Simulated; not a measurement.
**The antisite C_Zn in CaZnC2O6 (R-3) at charge 0**

Aim: the structure, spin and electronic states of C_Zn in CaZnC2O6 (R-3) with charge 0. The model is a cell of 80 host atoms with 1 Zn taken out and 1 C put in.

Program: an electronic-structure code. Level of theory: plane-wave PAW DFT, PBEsol; relaxation and single points of a defect supercell. Results are calculated unless marked as measured.

### 1. Starting point

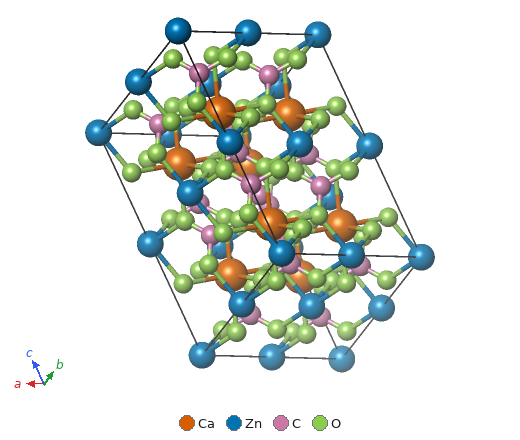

The starting structure, seen slightly off an axis (calcium orange, zinc blue, carbon pink, oxygen green). Bonds to atoms that aren't drawn are left out. Some periodic images of atoms are drawn too.

The cell holds 80 atoms: 8 Ca, 7 Zn, 17 C and 48 O. Cell: a = 11.991 Å, b = 11.991 Å, c = 11.991 Å, α = 47.3°, β = 47.3°, γ = 47.3°. It derives from CaZnC2O6 (space group R-3). Nearest the centre at fractional (0.250, 0.250, 0.750): C12 at 0.00 Å, O15 at 2.10 Å, O19 at 2.10 Å, O18 at 2.10 Å, O20 at 2.10 Å, O17 at 2.10 Å, O16 at 2.10 Å, C34 at 3.03 Å.

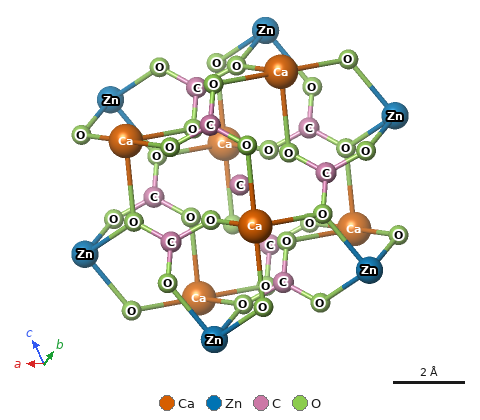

The atoms within 5 Å of the centre.

Known beforehand: the electronic dielectric constant, (3.38, 3.38, 2.61), and the static one, (10.54, 10.54, 8.61), from a response run on this crystal (DFPT, PBEsol) at that run's own cell.

The cell's shortest repeat is 9.6 Å.

### 2. Relaxing the atoms, PBEsol

Random displacements of about 0.05 Å break the site symmetry at the start, so that the relaxation can reach a distorted minimum if there is one. Forces are taken at one point at (¼, ¼, ¼).

q0.relax/input.yaml reads:

```yaml
crystal:
  lattice:
    - [4.80970327, 2.77688344, 10.62710257]
    - [-4.80970327, 2.77688344, 10.62710257]
    - [0.0, -5.55376699, 10.62710255]
  atoms:
    - { symbol: Ca, position: [0.0, 0.0, 0.0] }
    - { symbol: Zn, position: [0.25, 0.25, 0.25] }
    - { symbol: C, position: [0.37886208, 0.37886208, 0.37886208] }
    - { symbol: C, position: [0.12113792, 0.12113792, 0.12113792] }
    - { symbol: O, position: [0.36525568, 0.01819241, 0.25096024] }
    - { symbol: O, position: [0.25096024, 0.36525568, 0.01819241] }
    - { symbol: O, position: [0.01819241, 0.25096024, 0.36525568] }
    - { symbol: O, position: [0.13474432, 0.48180759, 0.24903976] }
    - { symbol: O, position: [0.24903976, 0.13474432, 0.48180759] }
    - { symbol: O, position: [0.48180759, 0.24903976, 0.13474432] }
    - { symbol: Ca, position: [0.0, 0.0, 0.5] }
    - { symbol: C, position: [0.25, 0.25, 0.75] }
    - { symbol: C, position: [0.37886208, 0.37886208, 0.87886208] }
    - { symbol: C, position: [0.12113792, 0.12113792, 0.62113792] }
    - { symbol: O, position: [0.36525568, 0.01819241, 0.75096024] }
    - { symbol: O, position: [0.25096024, 0.36525568, 0.51819241] }
    - { symbol: O, position: [0.01819241, 0.25096024, 0.86525568] }
    - { symbol: O, position: [0.13474432, 0.48180759, 0.74903976] }
    - { symbol: O, position: [0.24903976, 0.13474432, 0.98180759] }
    - { symbol: O, position: [0.48180759, 0.24903976, 0.63474432] }
    - { symbol: Ca, position: [0.0, 0.5, 0.0] }
    - { symbol: Zn, position: [0.25, 0.75, 0.25] }
    - { symbol: C, position: [0.37886208, 0.87886208, 0.37886208] }
    - { symbol: C, position: [0.12113792, 0.62113792, 0.12113792] }
    - { symbol: O, position: [0.36525568, 0.51819241, 0.25096024] }
    - { symbol: O, position: [0.25096024, 0.86525568, 0.01819241] }
    - { symbol: O, position: [0.01819241, 0.75096024, 0.36525568] }
    - { symbol: O, position: [0.13474432, 0.98180759, 0.24903976] }
    - { symbol: O, position: [0.24903976, 0.63474432, 0.48180759] }
    - { symbol: O, position: [0.48180759, 0.74903976, 0.13474432] }
    - { symbol: Ca, position: [0.0, 0.5, 0.5] }
    - { symbol: Zn, position: [0.25, 0.75, 0.75] }
    - { symbol: C, position: [0.37886208, 0.87886208, 0.87886208] }
    - { symbol: C, position: [0.12113792, 0.62113792, 0.62113792] }
    - { symbol: O, position: [0.36525568, 0.51819241, 0.75096024] }
    - { symbol: O, position: [0.25096024, 0.86525568, 0.51819241] }
    - { symbol: O, position: [0.01819241, 0.75096024, 0.86525568] }
    - { symbol: O, position: [0.13474432, 0.98180759, 0.74903976] }
    - { symbol: O, position: [0.24903976, 0.63474432, 0.98180759] }
    - { symbol: O, position: [0.48180759, 0.74903976, 0.63474432] }
    - { symbol: Ca, position: [0.5, 0.0, 0.0] }
    - { symbol: Zn, position: [0.75, 0.25, 0.25] }
    - { symbol: C, position: [0.87886208, 0.37886208, 0.37886208] }
    - { symbol: C, position: [0.62113792, 0.12113792, 0.12113792] }
    - { symbol: O, position: [0.86525568, 0.01819241, 0.25096024] }
    - { symbol: O, position: [0.75096024, 0.36525568, 0.01819241] }
    - { symbol: O, position: [0.51819241, 0.25096024, 0.36525568] }
    - { symbol: O, position: [0.63474432, 0.48180759, 0.24903976] }
    - { symbol: O, position: [0.74903976, 0.13474432, 0.48180759] }
    - { symbol: O, position: [0.98180759, 0.24903976, 0.13474432] }
    - { symbol: Ca, position: [0.5, 0.0, 0.5] }
    - { symbol: Zn, position: [0.75, 0.25, 0.75] }
    - { symbol: C, position: [0.87886208, 0.37886208, 0.87886208] }
    - { symbol: C, position: [0.62113792, 0.12113792, 0.62113792] }
    - { symbol: O, position: [0.86525568, 0.01819241, 0.75096024] }
    - { symbol: O, position: [0.75096024, 0.36525568, 0.51819241] }
    - { symbol: O, position: [0.51819241, 0.25096024, 0.86525568] }
    - { symbol: O, position: [0.63474432, 0.48180759, 0.74903976] }
    - { symbol: O, position: [0.74903976, 0.13474432, 0.98180759] }
    - { symbol: O, position: [0.98180759, 0.24903976, 0.63474432] }
    - { symbol: Ca, position: [0.5, 0.5, 0.0] }
    - { symbol: Zn, position: [0.75, 0.75, 0.25] }
    - { symbol: C, position: [0.87886208, 0.87886208, 0.37886208] }
    - { symbol: C, position: [0.62113792, 0.62113792, 0.12113792] }
    - { symbol: O, position: [0.86525568, 0.51819241, 0.25096024] }
    - { symbol: O, position: [0.75096024, 0.86525568, 0.01819241] }
    - { symbol: O, position: [0.51819241, 0.75096024, 0.36525568] }
    - { symbol: O, position: [0.63474432, 0.98180759, 0.24903976] }
    - { symbol: O, position: [0.74903976, 0.63474432, 0.48180759] }
    - { symbol: O, position: [0.98180759, 0.74903976, 0.13474432] }
    - { symbol: Ca, position: [0.5, 0.5, 0.5] }
    - { symbol: Zn, position: [0.75, 0.75, 0.75] }
    - { symbol: C, position: [0.87886208, 0.87886208, 0.87886208] }
    - { symbol: C, position: [0.62113792, 0.62113792, 0.62113792] }
    - { symbol: O, position: [0.86525568, 0.51819241, 0.75096024] }
    - { symbol: O, position: [0.75096024, 0.86525568, 0.51819241] }
    - { symbol: O, position: [0.51819241, 0.75096024, 0.86525568] }
    - { symbol: O, position: [0.63474432, 0.98180759, 0.74903976] }
    - { symbol: O, position: [0.74903976, 0.63474432, 0.98180759] }
    - { symbol: O, position: [0.98180759, 0.74903976, 0.63474432] }
  host:
    repeats: [2, 2, 2]
    atoms:
      - { symbol: Ca, position: [0.0, 0.0, 0.0] }
      - { symbol: Zn, position: [0.5, 0.5, 0.5] }
      # ... 8 more atoms of the perfect host
basis:
  ecutwfc: 420
  xc_grid: 2
hamiltonian:
  xc: pbesol
kpoints:
  mp_grid: { grid: [1, 1, 1], shift: [0.25, 0.25, 0.25] }
scf:
  occupations: { method: fixed }
  max_iter: 60
output:
  forces: true
  charged_corrections:
    epsilon: [3.38, 3.38, 2.61]
    static_epsilon: [10.54, 10.54, 8.61]
    defect_position: [0.25, 0.25, 0.75]
relax:
  f_tol: 0.02
  max_steps: 80
  random_displacement: { amplitude: 0.05, seed: 1658 }
checkpoint:
  write: "../q0.relax.run"
  compress: false
  write_wavefunctions: true
  write_every: 100000
```

On the command line:

```console
dft run input.yaml --threads 4 --pin off --max-ram 7536MiB --backend cpu --events-out ev --progress --plain --runs-dir out
```

Numbers of over 12 decimals in the logs are rounded to 6 here.

The log of the run:

```text
[... repeated set-up lines and file paths are left out, and long positions are rounded to six places ...]
Engine: dft, x86_64-unknown-linux-gnu
Pseudopotentials: kind: paw
Pseudopotential: Ca, paw, valence charge 10, recommended cutoff 420 eV (normal), Ca.paw
Pseudopotential: Zn, paw, valence charge 12, recommended cutoff 420 eV (normal), Zn.paw
Pseudopotential: C, paw, valence charge 4, recommended cutoff 420 eV (normal), C.paw
Pseudopotential: O, paw, valence charge 6, recommended cutoff 420 eV (normal), O.paw
Functional definition: PBEsol
  exchange = pbesol_x
  correlation = pbesol_c
Crystal: 80 atoms, lattice volume = 851.613 Å³
Basis set: ecut = 420 eV, 16631 PW (Γ), exchange–correlation on 162×162×162 points (8 copies of the dense FFT grid, shifted against one another)
Bands: 340, of which v1, the nominal top of the filled ones, is band 260 counted from 1 (259 counted from 0)
Symmetry: 1 space group operations
k-points: 1
Non-local potential: Ca, projectors of the file, l = 0: 3, l = 1: 2, l = 2: 2
Non-local potential: Zn, projectors of the file, l = 0: 2, l = 1: 2, l = 2: 3, l = 3: 1
Non-local potential: C, projectors of the file, l = 0: 2, l = 1: 2, l = 2: 1
Non-local potential: O, projectors of the file, l = 0: 2, l = 1: 2, l = 2: 1
PAW form: soft (Blöchl's): semilocal exchange-correlation on the pseudo side does not see the compensation charge
PAW frozen core: Ca, regenerated for the run's functional, and the local potential with it (the file was generated under x = pbe(κ = 0.804, μ = 0.219515), c = pbe(β = 0.066725))
PAW frozen core: Zn, regenerated for the run's functional, and the local potential with it (the file was generated under x = pbe(κ = 0.804, μ = 0.219515), c = pbe(β = 0.066725))
PAW frozen core: C, regenerated for the run's functional, and the local potential with it (the file was generated under x = pbe(κ = 0.804, μ = 0.219515), c = pbe(β = 0.066725))
PAW frozen core: O, regenerated for the run's functional, and the local potential with it (the file was generated under x = pbe(κ = 0.804, μ = 0.219515), c = pbe(β = 0.066725))
PAW one-centre angular grid: Ca, 110 points (default); XC on 64 Gauss nodes
PAW one-centre angular grid: Zn, 590 points (default); XC on 64 Gauss nodes
PAW one-centre angular grid: C, 110 points (default); XC on 64 Gauss nodes
PAW one-centre angular grid: O, 110 points (default); XC on 64 Gauss nodes
Initial density: superposition of atomic densities (neutral atoms: chi_scale 0, normalization atom), corrected by the library's trained network
Initial wavefunctions: pseudopotential atomic-orbital guess
Functional: x = pbesol(κ = 0.804, μ = 0.123457), c = pbesol(β = 0.046)
SCF iter   1: F=—  HF=-68449.343964 eV  |F-HF|=—  |Δ(HF+E_count)|=         —  Δρ=1.19e-2  dr2=9.64e-1  ethr=1.77e-3  ⟨swp⟩=5.0  Hψ=1069  notcnv=0  defer=78
preconditioner: auto → Resta (q_TF=auto, 2.513 Å⁻¹)  ε∞=4.1  [insulator: Δε(μ)=2.783 eV  Ē_g=16.231 eV  n_scr=218 (ndim 8)  ℏωp=28.6 eV  f_vac=0.030  ε∞_Penn≈4.1]
SCF iter   2: F=—  HF=-68449.059430 eV  |F-HF|=—  |Δ(HF+E_count)|=   2.85e-1  Δρ=2.78e-3  dr2=7.67e-2  ethr=1.85e-4  ⟨swp⟩=2.0  Hψ=530  notcnv=0  defer=78
SCF iter   3: F=—  HF=-68449.047099 eV  |F-HF|=—  |Δ(HF+E_count)|=   1.23e-2  Δρ=1.26e-3  dr2=1.39e-2  ethr=1.48e-5  ⟨swp⟩=3.0  Hψ=520  notcnv=0  defer=78
SCF iter   4: F=—  HF=-68449.046119 eV  |F-HF|=—  |Δ(HF+E_count)|=   9.79e-4  Δρ=4.88e-4  dr2=2.13e-3  ethr=2.67e-6  ⟨swp⟩=2.0  Hψ=446  notcnv=0  defer=78
SCF iter   5: F=—  HF=-68449.047004 eV  |F-HF|=—  |Δ(HF+E_count)|=   8.84e-4  Δρ=2.29e-4  dr2=5.56e-4  ethr=4.09e-7  ⟨swp⟩=2.0  Hψ=582  notcnv=0  defer=78
SCF iter   6: F=—  HF=-68449.046969 eV  |F-HF|=—  |Δ(HF+E_count)|=   3.44e-5  Δρ=9.09e-5  dr2=7.82e-5  ethr=1.07e-7  ⟨swp⟩=2.0  Hψ=504  notcnv=0  defer=78
SCF iter   7: F=—  HF=-68449.046966 eV  |F-HF|=—  |Δ(HF+E_count)|=   3.60e-6  Δρ=3.66e-5  dr2=1.31e-5  ethr=1.50e-8  ⟨swp⟩=2.0  Hψ=504  notcnv=0  defer=78
SCF iter   8: F=-68449.046964 eV  HF=-68449.046966 eV  |F-HF|=2.19e-6  |Δ(HF+E_count)|=   8.71e-7  Δρ=2.06e-5  dr2=3.07e-6  ethr=1.92e-9  ⟨swp⟩=4.0  Hψ=1044  notcnv=0
SCF 1 converged in 8 iterations: F = -68449.046964 eV  dr2 = 3.07e-6
  greatest PAW one-centre occupation: 0.996 electrons in one spin orbital (limit 2), on the Ca atom at site 30 (counted from 0), in its partial waves of l = 0
relax step   1: F+E_penalty+E_count = -68449.04696427 eV  Δ(F+E_penalty+E_count) = +0.000e0 eV  max|allowed force component| = 5.212e0 eV/Å  Δτ_max = 0.0000 Å  (8 SCF iters, dr2 threshold 1.00e-5 eV, accepted)
[... the SCF cycles and remarks between the steps are left out from here to the last step ...]
relax step   2: F+E_penalty+E_count = -68450.16978331 eV  Δ(F+E_penalty+E_count) = -1.123e0 eV  max|allowed force component| = 3.217e0 eV/Å  Δτ_max = 0.1967 Å  (7 SCF iters, dr2 threshold 1.00e-4 eV, accepted)
relax step   3: F+E_penalty+E_count = -68451.88853466 eV  Δ(F+E_penalty+E_count) = -1.719e0 eV  max|allowed force component| = 8.624e-1 eV/Å  Δτ_max = 0.2000 Å  (7 SCF iters, dr2 threshold 1.00e-4 eV, accepted)
relax step   4: F+E_penalty+E_count = -68452.22060933 eV  Δ(F+E_penalty+E_count) = -3.321e-1 eV  max|allowed force component| = 1.144e0 eV/Å  Δτ_max = 0.2000 Å  (7 SCF iters, dr2 threshold 5.35e-5 eV, accepted)
relax step   5: F+E_penalty+E_count = -68452.53420804 eV  Δ(F+E_penalty+E_count) = -3.136e-1 eV  max|allowed force component| = 1.313e0 eV/Å  Δτ_max = 0.1923 Å  (7 SCF iters, dr2 threshold 9.41e-5 eV, accepted)
relax step   6: F+E_penalty+E_count = -68452.75712941 eV  Δ(F+E_penalty+E_count) = -2.229e-1 eV  max|allowed force component| = 2.500e0 eV/Å  Δτ_max = 0.1925 Å  (7 SCF iters, dr2 threshold 1.00e-4 eV, accepted)
relax step   7: F+E_penalty+E_count = -68453.04463963 eV  Δ(F+E_penalty+E_count) = -2.875e-1 eV  max|allowed force component| = 1.139e0 eV/Å  Δτ_max = 0.1212 Å  (6 SCF iters, dr2 threshold 1.00e-4 eV, accepted)
relax step   8: F+E_penalty+E_count = -68453.28258277 eV  Δ(F+E_penalty+E_count) = -2.379e-1 eV  max|allowed force component| = 6.738e-1 eV/Å  Δτ_max = 0.2000 Å  (7 SCF iters, dr2 threshold 1.00e-4 eV, accepted)
relax step   9: F+E_penalty+E_count = -68453.41233332 eV  Δ(F+E_penalty+E_count) = -1.298e-1 eV  max|allowed force component| = 5.952e-1 eV/Å  Δτ_max = 0.1014 Å  (6 SCF iters, dr2 threshold 9.43e-5 eV, accepted)
relax step  10: F+E_penalty+E_count = -68453.50698815 eV  Δ(F+E_penalty+E_count) = -9.465e-2 eV  max|allowed force component| = 8.790e-1 eV/Å  Δτ_max = 0.0890 Å  (6 SCF iters, dr2 threshold 1.00e-4 eV, accepted)
relax step  11: F+E_penalty+E_count = -68453.56170464 eV  Δ(F+E_penalty+E_count) = -5.472e-2 eV  max|allowed force component| = 7.266e-1 eV/Å  Δτ_max = 0.0510 Å  (5 SCF iters, dr2 threshold 1.00e-4 eV, accepted)
relax step  12: F+E_penalty+E_count = -68453.29390836 eV  Δ(F+E_penalty+E_count) = +2.678e-1 eV  max|allowed force component| = 1.593e0 eV/Å  Δτ_max = 0.2000 Å  (7 SCF iters, dr2 threshold 1.00e-4 eV, rejected (line search))
relax step  13: F+E_penalty+E_count = -68453.60701458 eV  Δ(F+E_penalty+E_count) = -4.531e-2 eV  max|allowed force component| = 2.799e-1 eV/Å  Δτ_max = 0.0538 Å  (10 SCF iters, accepted)
relax step  14: F+E_penalty+E_count = -68453.53362886 eV  Δ(F+E_penalty+E_count) = +7.339e-2 eV  max|allowed force component| = 3.094e-1 eV/Å  Δτ_max = 0.1000 Å  (8 SCF iters, dr2 threshold 1.16e-5 eV, rejected (line search))
relax step  15: F+E_penalty+E_count = -68453.61590120 eV  Δ(F+E_penalty+E_count) = -8.887e-3 eV  max|allowed force component| = 2.569e-1 eV/Å  Δτ_max = 0.0335 Å  (10 SCF iters, accepted)
relax step  16: F+E_penalty+E_count = -68453.62046690 eV  Δ(F+E_penalty+E_count) = -4.566e-3 eV  max|allowed force component| = 6.106e-2 eV/Å  Δτ_max = 0.0273 Å  (5 SCF iters, dr2 threshold 9.80e-6 eV, accepted)
relax step  17: F+E_penalty+E_count = -68453.62186921 eV  Δ(F+E_penalty+E_count) = -1.402e-3 eV  max|allowed force component| = 3.377e-2 eV/Å  Δτ_max = 0.0078 Å  (7 SCF iters, accepted)
relax step  18: F+E_penalty+E_count = -68453.61469676 eV  Δ(F+E_penalty+E_count) = +7.172e-3 eV  max|allowed force component| = 1.016e-1 eV/Å  Δτ_max = 0.0630 Å  (9 SCF iters, rejected (line search))
relax step  19: F+E_penalty+E_count = -68453.62248305 eV  Δ(F+E_penalty+E_count) = -6.138e-4 eV  max|allowed force component| = 4.095e-2 eV/Å  Δτ_max = 0.0129 Å  (9 SCF iters, accepted)
relax step  20: F+E_penalty+E_count = -68453.62180699 eV  Δ(F+E_penalty+E_count) = +6.761e-4 eV  max|allowed force component| = 5.832e-2 eV/Å  Δτ_max = 0.0091 Å  (6 SCF iters, dr2 threshold 5.13e-7 eV, rejected (line search))
relax step  21: F+E_penalty+E_count = -68453.62259106 eV  Δ(F+E_penalty+E_count) = -1.080e-4 eV  max|allowed force component| = 3.486e-2 eV/Å  Δτ_max = 0.0037 Å  (7 SCF iters, accepted)
relax step  22: F+E_penalty+E_count = -68453.62215038 eV  Δ(F+E_penalty+E_count) = +4.407e-4 eV  max|allowed force component| = 4.414e-2 eV/Å  Δτ_max = 0.0081 Å  (6 SCF iters, dr2 threshold 8.81e-7 eV, rejected (line search))
SCF iter   1: F=—  HF=-68453.622447 eV  |F-HF|=—  |Δ(HF+E_count)|=         —  Δρ=6.93e-4  dr2=1.98e-3  ethr=3.40e-6  ⟨swp⟩=5.0  Hψ=673  notcnv=0  defer=78
SCF iter   2: F=—  HF=-68453.621853 eV  |F-HF|=—  |Δ(HF+E_count)|=   5.94e-4  Δρ=3.26e-4  dr2=3.83e-4  ethr=3.81e-7  ⟨swp⟩=2.0  Hψ=528  notcnv=0  defer=78
SCF iter   3: F=—  HF=-68453.621742 eV  |F-HF|=—  |Δ(HF+E_count)|=   1.11e-4  Δρ=7.96e-5  dr2=4.29e-5  ethr=7.37e-8  ⟨swp⟩=2.0  Hψ=517  notcnv=0  defer=75
SCF iter   4: F=—  HF=-68453.622693 eV  |F-HF|=—  |Δ(HF+E_count)|=   9.52e-4  Δρ=3.08e-5  dr2=7.17e-6  ethr=8.25e-9  ⟨swp⟩=2.0  Hψ=517  notcnv=0  defer=75
SCF iter   5: F=—  HF=-68453.622693 eV  |F-HF|=—  |Δ(HF+E_count)|=   8.35e-7  Δρ=8.96e-6  dr2=9.43e-7  ethr=1.38e-9  ⟨swp⟩=2.0  Hψ=517  notcnv=0  defer=75
SCF iter   6: F=—  HF=-68453.622693 eV  |F-HF|=—  |Δ(HF+E_count)|=   2.56e-8  Δρ=4.96e-6  dr2=1.80e-7  ethr=1.81e-10  ⟨swp⟩=2.0  Hψ=517  notcnv=0  defer=75
SCF iter   7: F=-68453.622693 eV  HF=-68453.622693 eV  |F-HF|=1.02e-8  |Δ(HF+E_count)|=   2.70e-8  Δρ=1.99e-6  dr2=2.76e-8  ethr=1.92e-11  ⟨swp⟩=4.0  Hψ=1044  notcnv=0
SCF 23 converged in 7 iterations: F = -68453.622693 eV  dr2 = 2.76e-8
relax step  23: F+E_penalty+E_count = -68453.62269258 eV  Δ(F+E_penalty+E_count) = -1.015e-4 eV  max|allowed force component| = 1.195e-2 eV/Å  Δτ_max = 0.0039 Å  (7 SCF iters, accepted)
NSCF: frozen V_eff on 1 k-points
the band table was solved once a step of the walk had ended and its energy, with any forces and stress, was formed, with the checks that follow a solve (1479 applications of the Hamiltonian). They found nothing against the state; [...]
SCF converged after 7 iterations
Free energy (F): -68453.622693 eV
Harris-Foulkes:  -68453.622693 eV  (|F-HF|=1.02e-8)
Internal energy: -68453.622693 eV  (E = F + TS)
E sigma→0 (E₀):  -68453.622693 eV
Fermi energy:    7.001271 eV
--- Per-component energies (eV) ---
  E_band       = -2062.121264
  E_kinetic    = 13093.545392
  E_local      = -39068.723628  (includes V_loc(G=0)·N_el)
  E_nonlocal   = 7673.704096
  E_hartree    = 14324.623660
  E_xc         = -6306.418549
  E_vxc        = -7176.689260  (∫ρ·V_xc dr)
  E_paw        = -28237.140204  (= ΣΔE_a)
  E_vpaw       = -5233.320700  (= ΣTr[D̂ρ^β])
  E_aug_tail   = 0.116307  (compensation charges beyond the density's cutoff)
  E_ewald      = -29941.914135
  E_core_change = 8.584367  (= ΣΔE_core)
  E_smearing   = -0.000000  (= −TS)
  E_closure    = -0.000000  (closes the sum)
  Σ components = -68453.622693   (vs F -68453.622693, Δ=0.00e0)
--- Forces (eV/Å), atoms counted from 1 ---
  atom   1  Ca    -0.00061020    -0.00037080     0.00139799
  atom   2  Zn    -0.00007777     0.00019918    -0.00010727
  atom   3  C      0.00867565     0.00651033     0.00260413
  [... 8 atoms left out ...]
  atom  12  C      0.00121429     0.00335320     0.00037452
  [... 2 atoms left out ...]
  atom  15  O     -0.00341180     0.00423517    -0.00156765
  atom  16  O     -0.00568816    -0.01055619    -0.00519890
  atom  17  O      0.00593138    -0.00482655     0.00217059
  atom  18  O     -0.00012648    -0.00434547    -0.00200530
  atom  19  O      0.00086764     0.00036927     0.00163784
  atom  20  O     -0.01019571    -0.00111593     0.00310912
  [... 32 atoms left out ...]
  atom  53  C     -0.00792898     0.00576012    -0.00416046
  atom  54  C      0.01195261    -0.00358848    -0.00308989
  [... 26 atoms left out ...]
  max |Σ_I F_I| component: 1.40e-4 eV/Å
--- Band table (eV) ---
  k-point 0: bands = ["-32.8118", "-32.6796", "-32.6175", "-32.4930", [... 332 left out ...] "15.1732", "15.4146", "15.5524", "15.6103"]
--- Relaxed structure (23 steps of the walk, 18 accepted, 0 SCFs on fresh bases) ---
  F+E_penalty+E_count = -68453.62269258 eV   max|allowed force component| = 1.195e-2 eV/Å
  atoms:
    - { symbol: Ca, position: [0.014202, 0.009772, -0.018291] }
    - { symbol: Zn, position: [0.247236, 0.250554, 0.248703] }
    - { symbol: C, position: [0.393983, 0.358325, 0.365220] }
    [... 8 atoms left out ...]
    - { symbol: C, position: [0.188490, 0.293243, 0.794606] }
    [... 2 atoms left out ...]
    - { symbol: O, position: [0.329801, -0.013787, 0.768570] }
    - { symbol: O, position: [0.268996, 0.323866, 0.477643] }
    - { symbol: O, position: [0.032108, 0.265446, 0.878111] }
    - { symbol: O, position: [0.107280, 0.459871, 0.789042] }
    - { symbol: O, position: [0.228463, 0.178792, 0.941509] }
    - { symbol: O, position: [0.528557, 0.238744, 0.655150] }
    [... 32 atoms left out ...]
    - { symbol: C, position: [0.884220, 0.389972, 0.877931] }
    - { symbol: C, position: [0.644670, 0.111413, 0.626032] }
    [... 26 atoms left out ...]
```

The job ended after 4.8 min (4 threads of Intel Xeon 6975P-C (Granite Rapids), shared host; peak memory 2.1 GiB; 12 min of CPU time).

[end of part 1 of 2]

[Logs are printed without paths, hosts, clocks, repeated set-up lines and the standing remarks that a program may print on its own settings, such as how far it seeks lower states.]

[Hosts, paths, dates, database ids (printed as entryN), source tags and the programs' standing remarks are cut or masked in the printed files.]

[A defect's name tells the site on which it was built; relaxed atoms can leave that site.]

[For some hosts the program warned that the k-mesh of the response run may be too coarse for force constants and the static dielectric constant; such warnings are not shown here.]
